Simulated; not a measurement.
**Single-point calculation of BH$_{3}$OF (charge +1)**

BH$_{3}$OF, charge +1, computed with RHF-CCSD(T), frozen core/def2-TZVPP.

The geometry comes from this level: PBE0-D4/def2-TZVP.

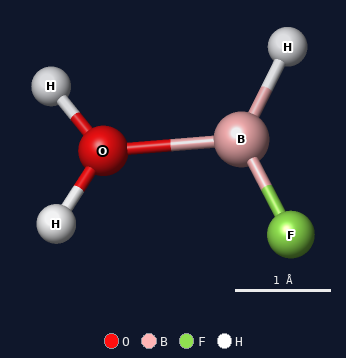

Figure 1. The structure as given in the input (ball-and-stick view, seen at a tilt). Bond lengths as drawn: B–F 1.28 Å, B–H 1.18 Å, B–O 1.46 Å and H–O 0.97 to 0.98 Å.

### Input
```yaml
crystal:
  periodic: [false, false, false]
  atoms:
    - {symbol: O, position_ang: [-0.505730, 0.363259, -0.574002]}
    - {symbol: B, position_ang: [0.599861, -0.452533, -0.070169]}
    - {symbol: F, position_ang: [0.205391, -1.574772, 0.393005]}
    - {symbol: H, position_ang: [-0.376798, 1.247446, -0.960728]}
    - {symbol: H, position_ang: [-1.434511, 0.062542, -0.549109]}
    - {symbol: H, position_ang: [1.677908, 0.018643, -0.155044]}
basis:
  gaussian: {orbitals: def2-TZVPP}
total_charge: 1
correlation: {method: ccsd_t}
```

Command:
```bash
dft run in.yaml --threads 2 --pin off --events-out ev --progress --plain --max-ram 4352MiB
```

### What the program printed
```
Functional definition: HF
  name "HF"
  cite "Fock, Z. Phys. 61, 126 (1930) doi:10.1007/BF01340294"
  parent pbe
  exchange = exact_x
  correlation = 0
839 factors; integrals over basis functions are off by at most 9.6e-4 eV
mean field evaluation 1: about -5453.6665 eV, gradient 6.2e1 eV
mean field evaluation 2: about -5453.6687 eV, gradient 6.2e1 eV
mean field evaluation 4: about -5459.3977 eV, gradient 2.9e0 eV
mean field evaluation 8: about -5459.4278 eV, gradient 2.1e-4 eV
mean field evaluation 16: about -5459.4260 eV, gradient 2.8e-1 eV
mean field -5459.42782168 eV, -200.6302719138 hartree, gradient 2.3e-6 eV, S^2 0.000000; 0 other end points of the search recorded, 0 dependent functions left out
3 core orbitals not correlated: weight in the atoms' cores, before any rotation towards them, 1.000 or more for the frozen orbitals, at most 0.000 for the correlated occupied ones
reference -5459.42782168 eV, -200.6302719138 hartree; 9, 9 occupied and 123, 123 virtual orbitals, 839 factors
second order -15.81909687 eV of doubles, -0.00000000 eV of singles
cycle   1  -15.82540184 eV  change   -6.3e-3 eV  update   7.6e-2
cycle   2  -16.13388342 eV  change   -3.1e-1 eV  update   2.1e-2
cycle   3  -16.21196159 eV  change   -7.8e-2 eV  update   1.2e-2
cycle   4  -16.20190118 eV  change    1.0e-2 eV  update   2.8e-3
cycle   5  -16.20023070 eV  change    1.7e-3 eV  update   1.2e-3
cycle   6  -16.20092114 eV  change   -6.9e-4 eV  update   3.6e-4
cycle   7  -16.20084819 eV  change    7.3e-5 eV  update   1.1e-4
cycle   8  -16.20077484 eV  change    7.3e-5 eV  update   3.6e-5
cycle   9  -16.20077091 eV  change    3.9e-6 eV  update   1.2e-5
perturbative correction -0.47252035 eV, -0.0173648025 hartree
Total energy: -5476.10111294 eV, -201.2430040659 hartree
```

### Summary

```json
{"quantity": "outcome", "value": "converged"}
{"quantity": "total energy", "value": "−5476.1011 eV"}
{"quantity": "mean-field energy", "value": "−5459.4278 eV"}
{"quantity": "CCSD correlation", "value": "−16.2008 eV"}
{"quantity": "(T) correction", "value": "−0.4725 eV"}
{"quantity": "T1 diagnostic", "value": "0.012"}
{"quantity": "SCF solution under orbital rotations", "value": "stable"}
{"quantity": "hardware", "value": "2 threads of Arm Neoverse V1, 95 GiB of memory available, shared host"}
{"quantity": "wall time", "value": "13 s (CPU time 24 s)"}
{"quantity": "peak memory", "value": "0.75 GiB"}
```
